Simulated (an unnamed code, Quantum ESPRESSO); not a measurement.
# RbCl (Pm-3m): phonons by linear response, part 2 of 4

Wanted: phonon bands, density of states and zone-centre response of RbCl (Pm-3m).

Quantum ESPRESSO 7.5; DFT LDA, scalar-relativistic, plane waves, GBRV ultrasoft pseudopotentials.

So far. Step 2 (A probe with smearing): A gap of 4.5 eV opens on this mesh, so the crystal is taken as an insulator; the start stands at -2.3 GPa. Step 4 (Ground state): The cell stands at 0.002 GPa, close enough for phonons. The relaxed cell has a = 3.783 Å (conventional setting).

## 5. Phonons on a q mesh

Linear response treats each wavevector in the unit cell, with no supercell; the 2×2×2 mesh fixes the range of the force constants to be had.

Contents of ph.in:

```
phonons
&inputph
   prefix = 'x'
   outdir = './tmp'
   fildyn = 'x.dyn'
   tr2_ph = 1.0d-18
   epsil = .true.
   ldisp = .true.
   nq1 = 2
   nq2 = 2
   nq3 = 2
/
```

Launch:

```sh
$ OMP_NUM_THREADS=1 mpirun -n 4 ph.x -nk 4 -in ph.in > ph.out
```

Numbers of over 12 decimals in the logs are rounded to 6 here.

The program printed:

```text
[banners, grids, parts of the stress and lines that vanish by symmetry left out]
[banner, memory and clock lines left out]
Program PHONON v.7.5

     ./tmp/x.save/

     IMPORTANT: XC functional enforced from input :
     Exchange-correlation= PZ
                           (   1   1   0   0   0   0   0)
     Any further DFT definition will be discarded
     Please, verify this is what you really want

     G-vector sticks info

     negative rho (up, down):  7.855E-02 0.000E+00
     Reading collected, re-writing distributed wavefunctions in ./tmp/

     Dynamical matrices for ( 2, 2, 2)  uniform grid of q-points
     (   4 q-points):
       N         xq(1)         xq(2)         xq(3)
       1   0.000000000   0.000000000   0.000000000
       2   0.000000000   0.000000000  -0.500000000
[...]
Number and degeneracy of irreps per q-point
       N         xq(1)         xq(2)         xq(3)   N irreps
       1   0.000000000   0.000000000   0.000000000       2
        3   3
       2   0.000000000   0.000000000  -0.500000000       4
[...]
3   0.000000000  -0.500000000  -0.500000000       4
[...]
4  -0.500000000  -0.500000000  -0.500000000       2
        3   3

     Calculation of q =    0.0000000   0.0000000   0.0000000

     phonons

     bravais-lattice index     =            1
     lattice parameter (alat)  =       7.1487  a.u.
     unit-cell volume          =     365.3302 (a.u.)^3
     number of atoms/cell      =            2
     number of atomic types    =            2
     kinetic-energy cut-off    =      40.0000  Ry
     charge density cut-off    =     240.0000  Ry
     convergence threshold     =      1.0E-18
     beta                      =       0.7000
     number of iterations used =            4
     Exchange-correlation= PZ
                           (   1   1   0   0   0   0   0)

     celldm(1)=    7.14872  celldm(2)=    0.00000  celldm(3)=    0.00000
     celldm(4)=    0.00000  celldm(5)=    0.00000  celldm(6)=    0.00000

     crystal axes: (cart. coord. in units of alat)
               a(1) = (  1.0000  0.0000  0.0000 )
               a(2) = (  0.0000  1.0000  0.0000 )
               a(3) = (  0.0000  0.0000  1.0000 )

     reciprocal axes: (cart. coord. in units 2 pi/alat)
               b(1) = (  1.0000  0.0000  0.0000 )
               b(2) = (  0.0000  1.0000  0.0000 )
               b(3) = (  0.0000  0.0000  1.0000 )

     Atoms inside the unit cell:

     Cartesian axes

     site n.  atom      mass           positions (alat units)
        1  Rb     85.4678   tau(    1) = (    0.00000    0.00000    0.00000  )
        2  Cl     35.4500   tau(    2) = (    0.50000    0.50000    0.50000  )

     Computing dynamical matrix for
                    q = (   0.0000000   0.0000000   0.0000000 )

     49 Sym.Ops. (with q -> -q+G )

     G cutoff =  310.6766  (  22983 G-vectors)     FFT grid: ( 36, 36, 36)
     G cutoff =  207.1178  (  12533 G-vectors)  smooth grid: ( 30, 30, 30)
     number of k points=    20

     PseudoPot. # 1 for Rb read from file:
     ./pseudo/Rb.upf
     Pseudo is Ultrasoft + core correction, Zval =  9.0

     PseudoPot. # 2 for Cl read from file:
     ./pseudo/Cl.upf
     Pseudo is Ultrasoft + core correction, Zval =  7.0

     Mode symmetry, O_h (m-3m)  point group:

     Electric field:
     Dielectric constant
     Born effective charges in two ways

     Atomic displacements:
     There are    2 irreducible representations

     Representation     1      3 modes -  To be done

     Representation     2      3 modes -  To be done

     Alpha used in Ewald sum =   2.4000

     negative rho (up, down):  7.855E-02 0.000E+00

     Electric Fields Calculation

      thresh= 1.000E-02 alpha_mix =  0.700 |ddv_scf|^2 =  1.642E-07

      [... iterations left out ...]
      thresh= 4.005E-10 alpha_mix =  0.700 |ddv_scf|^2 =  1.807E-20

     End of electric fields calculation

          Dielectric constant in cartesian axis

          (       2.913309732       0.000000000       0.000000000 )
          (       0.000000000       2.913309732       0.000000000 )
          (       0.000000000       0.000000000       2.913309732 )

          Effective charges (d Force / dE) in cartesian axis without acoustic sum rule applied (asr)

           atom    1  Rb    Mean Z*:        1.23314
      Ex  (        1.23314        0.00000        0.00000 )
      Ey  (        0.00000        1.23314        0.00000 )
      Ez  (        0.00000        0.00000        1.23314 )
           atom    2  Cl    Mean Z*:       -1.23685
      Ex  (       -1.23685        0.00000        0.00000 )
      Ey  (        0.00000       -1.23685        0.00000 )
      Ez  (        0.00000        0.00000       -1.23685 )

          Effective charges Sum: Mean:       -0.00370
             -0.00370        0.00000        0.00000
              0.00000       -0.00370        0.00000
              0.00000        0.00000       -0.00370

          Effective charges (d Force / dE) in cartesian axis with asr applied:
           atom    1  Rb    Mean Z*:        1.23500
      E*x (        1.23500        0.00000        0.00000 )
      E*y (        0.00000        1.23500        0.00000 )
      E*z (        0.00000        0.00000        1.23500 )
           atom    2  Cl    Mean Z*:       -1.23500
      E*x (       -1.23500        0.00000        0.00000 )
      E*y (        0.00000       -1.23500        0.00000 )
      E*z (        0.00000        0.00000       -1.23500 )

     Representation #   1 modes #   1   2   3

     Self-consistent Calculation

[...]
[... iterations left out ...]
[...]
End of self-consistent calculation

     Convergence has been achieved

     Representation #   2 modes #   4   5   6

     Self-consistent Calculation

[...]
End of self-consistent calculation

     Convergence has been achieved

     Number of q in the star =    1
     List of q in the star:
[...]
Dielectric constant in cartesian axis

          (       2.913309732       0.000000000       0.000000000 )
          (       0.000000000       2.913309732       0.000000000 )
          (       0.000000000       0.000000000       2.913309732 )

          Effective charges (d Force / dE) in cartesian axis without acoustic sum rule applied (asr)

           atom    1  Rb    Mean Z*:        1.23314
      Ex  (        1.23314        0.00000        0.00000 )
      Ey  (        0.00000        1.23314        0.00000 )
      Ez  (        0.00000        0.00000        1.23314 )
           atom    2  Cl    Mean Z*:       -1.23685
      Ex  (       -1.23685        0.00000        0.00000 )
      Ey  (        0.00000       -1.23685        0.00000 )
      Ez  (        0.00000        0.00000       -1.23685 )

          Effective charges Sum: Mean:       -0.00370
             -0.00370        0.00000        0.00000
              0.00000       -0.00370        0.00000
              0.00000        0.00000       -0.00370

          Effective charges (d Force / dE) in cartesian axis with asr applied:
           atom    1  Rb    Mean Z*:        1.23500
      E*x (        1.23500        0.00000        0.00000 )
      E*y (        0.00000        1.23500        0.00000 )
      E*z (        0.00000        0.00000        1.23500 )
           atom    2  Cl    Mean Z*:       -1.23500
      E*x (       -1.23500        0.00000        0.00000 )
      E*y (        0.00000       -1.23500        0.00000 )
      E*z (        0.00000        0.00000       -1.23500 )

          Effective charges (d P / du) in cartesian axis

           atom      1Rb
      Px  (        1.23314        0.00000        0.00000 )
      Py  (        0.00000        1.23314        0.00000 )
      Pz  (        0.00000        0.00000        1.23314 )
           atom      2Cl
      Px  (       -1.23685        0.00000        0.00000 )
      Py  (        0.00000       -1.23685        0.00000 )
      Pz  (        0.00000        0.00000       -1.23685 )

     Diagonalizing the dynamical matrix

     q = (    0.000000000   0.000000000   0.000000000 )

 **************************************************************************
     freq (    1) =      -0.140050 [THz] =      -4.671571 [cm-1]
     freq (    2) =      -0.140050 [THz] =      -4.671571 [cm-1]
     freq (    3) =      -0.140050 [THz] =      -4.671571 [cm-1]
     freq (    4) =       3.610554 [THz] =     120.435124 [cm-1]
     freq (    5) =       3.610554 [THz] =     120.435124 [cm-1]
     freq (    6) =       3.610554 [THz] =     120.435124 [cm-1]
 **************************************************************************

     Mode symmetry, O_h (m-3m)  point group:

     freq (   1-   3) =         -4.7  [cm-1]   --> T_1u G_15  G_4- I
     freq (   4-   6) =        120.4  [cm-1]   --> T_1u G_15  G_4- I

     Calculation of q =    0.0000000   0.0000000  -0.5000000
     [... set-up and bands at k+q left out ...]

     Mode symmetry, D_4h(4/mmm) point group:

     Atomic displacements:
     There are    4 irreducible representations

[...]
Message from routine init_vloc:
     Interpolation table for Vloc re-allocated

     Alpha used in Ewald sum =   2.4000

     negative rho (up, down):  7.855E-02 0.000E+00

     Representation #   1 mode #   1

[...]
Convergence has been achieved

     Representation #   2 modes #   2   3

[...]
Convergence has been achieved

     Representation #   3 mode #   4

[...]
Convergence has been achieved

     Representation #   4 modes #   5   6

[...]
Convergence has been achieved

     Number of q in the star =    3
     List of q in the star:
[...]
Diagonalizing the dynamical matrix

     q = (    0.000000000   0.000000000  -0.500000000 )

[...]
freq (    1) =       1.813697 [THz] =      60.498410 [cm-1]
     freq (    2) =       1.813697 [THz] =      60.498410 [cm-1]
     freq (    3) =       3.144796 [THz] =     104.899108 [cm-1]
     freq (    4) =       3.144796 [THz] =     104.899108 [cm-1]
     freq (    5) =       3.395101 [THz] =     113.248365 [cm-1]
     freq (    6) =       5.029565 [THz] =     167.768219 [cm-1]
[...]
Mode symmetry, D_4h(4/mmm) point group:

     freq (   1-   2) =         60.5  [cm-1]   --> E_u  X_5' M_5'
     freq (   3-   4) =        104.9  [cm-1]   --> E_g  X_5  M_5
     freq (   5-   5) =        113.2  [cm-1]   --> A_2u X_4' M_4'
     freq (   6-   6) =        167.8  [cm-1]   --> A_1g X_1  M_1

     Calculation of q =    0.0000000  -0.5000000  -0.5000000
     [... set-up and bands at k+q left out ...]

     Mode symmetry, D_4h(4/mmm) point group:

     Atomic displacements:
     There are    4 irreducible representations

[...]
Alpha used in Ewald sum =   2.4000

     negative rho (up, down):  7.855E-02 0.000E+00

     Representation #   1 mode #   1

[...]
Convergence has been achieved

     Representation #   2 mode #   2

[...]
Convergence has been achieved

     Representation #   3 modes #   3   4

[...]
Convergence has been achieved

     Representation #   4 modes #   5   6

[...]
Convergence has been achieved

     Number of q in the star =    3
     List of q in the star:
[...]
3  -0.500000000   0.000000000  -0.500000000

     Diagonalizing the dynamical matrix

     q = (    0.000000000  -0.500000000  -0.500000000 )

[...]
freq (    1) =       1.662744 [THz] =      55.463155 [cm-1]
     freq (    2) =       2.365790 [THz] =      78.914275 [cm-1]
     freq (    3) =       2.365790 [THz] =      78.914275 [cm-1]
     freq (    4) =       2.870249 [THz] =      95.741191 [cm-1]
     freq (    5) =       4.467381 [THz] =     149.015782 [cm-1]
     freq (    6) =       4.467381 [THz] =     149.015782 [cm-1]
[...]
Mode symmetry, D_4h(4/mmm) point group:

     freq (   1-   1) =         55.5  [cm-1]   --> A_2u X_4' M_4'
     freq (   2-   3) =         78.9  [cm-1]   --> E_u  X_5' M_5'
     freq (   4-   4) =         95.7  [cm-1]   --> B_1u X_2' M_2'
     freq (   5-   6) =        149.0  [cm-1]   --> E_u  X_5' M_5'

     Calculation of q =   -0.5000000  -0.5000000  -0.5000000
     [... set-up and bands at k+q left out ...]

     Mode symmetry, O_h (m-3m)  point group:

     Atomic displacements:
     There are    2 irreducible representations

     Representation     1      3 modes -  To be done

     Representation     2      3 modes -  To be done

     Alpha used in Ewald sum =   2.4000

     negative rho (up, down):  7.855E-02 0.000E+00

     Representation #   1 modes #   1   2   3

     Self-consistent Calculation

[...]
[... iterations left out ...]
[...]
End of self-consistent calculation

     Convergence has been achieved

     Representation #   2 modes #   4   5   6

     Self-consistent Calculation

      thresh= 1.000E-02 alpha_mix =  0.700 |ddv_scf|^2 =  1.305E-06

      [... iterations left out ...]
      thresh= 1.421E-10 alpha_mix =  0.700 |ddv_scf|^2 =  1.213E-20

     End of self-consistent calculation

     Convergence has been achieved

     Number of q in the star =    1
     List of q in the star:
          1  -0.500000000  -0.500000000  -0.500000000

     Diagonalizing the dynamical matrix

     q = (   -0.500000000  -0.500000000  -0.500000000 )

 **************************************************************************
     freq (    1) =       2.589780 [THz] =      86.385764 [cm-1]
     freq (    2) =       2.589780 [THz] =      86.385764 [cm-1]
     freq (    3) =       2.589780 [THz] =      86.385764 [cm-1]
     freq (    4) =       4.332365 [THz] =     144.512140 [cm-1]
     freq (    5) =       4.332365 [THz] =     144.512140 [cm-1]
     freq (    6) =       4.332365 [THz] =     144.512140 [cm-1]
 **************************************************************************

     Mode symmetry, O_h (m-3m)  point group:

     freq (   1-   3) =         86.4  [cm-1]   --> T_1u G_15  G_4-
     freq (   4-   6) =        144.5  [cm-1]   --> T_2g G_25' G_5+
```

Read from the output:

```
miss of the charge sum rule                                        : 0.003710 e
largest acoustic frequency at the zone centre before the sum rule  : -4.67 cm⁻¹
highest optical zone-centre mode (no LO-TO term)                   : 120.4 cm⁻¹
lowest optical zone-centre mode                                    : 120.4 cm⁻¹
mean high-frequency dielectric constant                            : 2.913
largest Born charge in size (third of the trace)                   : 1.237 e
lowest mode on the q mesh (acoustic ones at the zone centre apart) : 55.46 cm⁻¹
```

Frequencies (cm⁻¹) at each irreducible wavevector; negative means imaginary. Frequencies by wavevector:

```
 q (fractions)  star  mode 1  mode 2  mode 3  mode 4  mode 5  mode 6
         0 0 0     1   -4.67   -4.67   -4.67   120.4   120.4   120.4
      0 0 -0.5     3    60.5    60.5   104.9   104.9   113.2   167.8
   0 -0.5 -0.5     3   55.46   78.91   78.91   95.74     149     149
-0.5 -0.5 -0.5     1   86.39   86.39   86.39   144.5   144.5   144.5
```

Optical modes; normalised displacements of the dynamical-matrix file. The modes at Γ (shares of kinetic energy by element, %):

```
mode  frequency (cm⁻¹)  symmetry  Rb %  Cl %
   1             120.4       T1u    29    71
   2             120.4       T1u    29    71
   3             120.4       T1u    29    71
```

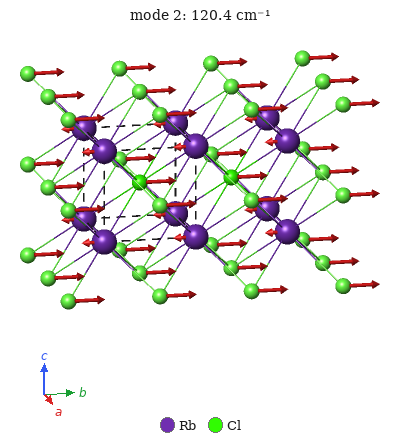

Displacement patterns of mode 2 at Γ; arrows are exaggerated. 1×2×1 cells are drawn. Some periodic images of atoms are drawn too.

Born charge (rows field, columns displacement), before the sum rule (e), principal values of the symmetric part by kind of site:

```
atom  atoms with these values    low  middle   high   mean
 Rb1                        1   1.23    1.23   1.23   1.23
 Cl2                        1  -1.24   -1.24  -1.24  -1.24
```

In full for Rb1:

```
1.23 0.00 0.00
0.00 1.23 0.00
0.00 0.00 1.23
```

High-frequency dielectric tensor:

```
2.91 0.00 0.00
0.00 2.91 0.00
0.00 0.00 2.91
```

The acoustic modes at Γ come out as far as 4.7 cm⁻¹ from zero, where they should vanish, a small numerical error; the Born charges miss their sum rule by 0.0037 e, which is good.

## 6. Fourier transform to real space

The dynamical matrices of the mesh are Fourier-transformed to force constants in real space, after the long-range dipole part is taken out.

Contents of q2r.in:

```
&input
   fildyn = 'x.dyn'
   zasr = 'simple'
   flfrc = 'x.fc'
/
```

Launch:

```sh
$ q2r.x < q2r.in > q2r.out
```

The program printed:

```text
[banners, grids, parts of the stress and lines that vanish by symmetry left out]
[banner, memory and clock lines left out]
Program Q2R v.7.5

  reading grid info from file x.dyn0

  reading force constants from file x.dyn1
 macroscopic fields = T
   2.91331   0.00000   0.00000
   0.00000   2.91331   0.00000
[...]
na=            1
[...]
na=            2
[...]
0.00000  -1.23685   0.00000
   0.00000   0.00000  -1.23685
  alpha Ewald:    1.294486
  nqs=            1
 q=   0.00000000  0.00000000  0.00000000
  reading force constants from file x.dyn2
  alpha Ewald:    1.294486
  nqs=            3
 q=   0.00000000  0.00000000 -0.50000000
[...]
reading force constants from file x.dyn3
  alpha Ewald:    1.294486
  nqs=            3
[...]
q=  -0.50000000  0.00000000 -0.50000000
  reading force constants from file x.dyn4
  alpha Ewald:    1.294486
  nqs=            1
 q=  -0.50000000 -0.50000000 -0.50000000

      q-space grid ok, #points =    8

      fft-check success (sum of imaginary terms < 10^-12)
```

## 7. Dispersion

From the force constants any wavevector is cheap; points of the mesh come back as solved, but for the sum rule and, in polar crystals, the LO-TO term at Γ; the rest is interpolation.

Contents of matdyn.in:

```
&input
   asr = 'simple'
   flfrc = 'x.fc'
   flfrq = 'x.freq'
   flvec = 'x.modes'
   q_in_band_form = .true.
   q_in_cryst_coord = .true.
/
8
  0.0000000   0.0000000   0.0000000  12  ! GAMMA
  0.0000000   0.5000000   0.0000000  12  ! X
  0.5000000   0.5000000   0.0000000  12  ! M
  0.0000000   0.0000000   0.0000000  12  ! GAMMA
  0.5000000   0.5000000   0.5000000  12  ! R
  0.0000000   0.5000000   0.0000000   1  ! X
  0.5000000   0.5000000   0.5000000  12  ! R
  0.5000000   0.5000000   0.0000000   1  ! M
```

Launch:

```sh
$ matdyn.x -in matdyn.in > matdyn.out
```

The program printed:

```text
[banner, memory and clock lines left out]
Program MATDYN v.7.5

 mass for atomic type   1 not given; uses mass from file x.fc
 mass for atomic type   2 not given; uses mass from file x.fc
```

Numbers from this step:

| Property | Result |
| --- | --- |
| lowest frequency on the path | 0 cm⁻¹ |

Matdyn.x, sum rule simple. Phonon branches along the path, in cm⁻¹:

```
    point  branch 1  branch 2  branch 3  branch 4  branch 5  branch 6
        Γ         0         0         0       121       121       183
        X        61        61       105       105       113       168
        M        56        79        79        96       149       149
        Γ         0         0         0       121       121       183
        R        86        86        86       145       145       145
        X        61        61       105       105       113       168
jump to R        86        86        86       145       145       145
        M        56        79        79        96       149       149
```

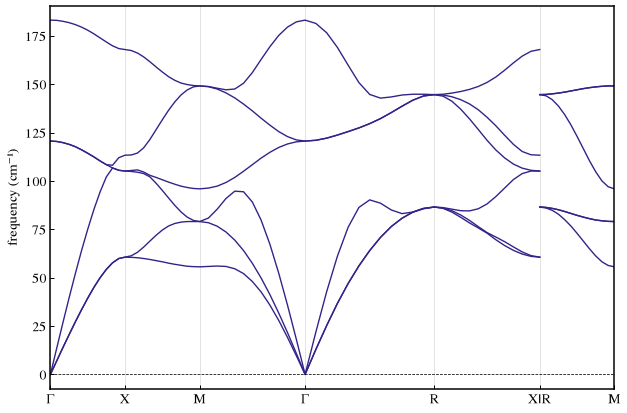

Phonon branches along the path.

All branches are real along the path.

(Continued in part 3 of 4.)

[Host names and launcher messages were left out of these logs when they were recorded.]

[Logs are printed without paths, hosts, clocks, repeated set-up lines and the standing remarks that a program may print on its own settings, such as how far it seeks lower states.]

[Hosts, paths, dates, database ids (printed as entryN), source tags and the programs' standing remarks are cut or masked in the printed files.]
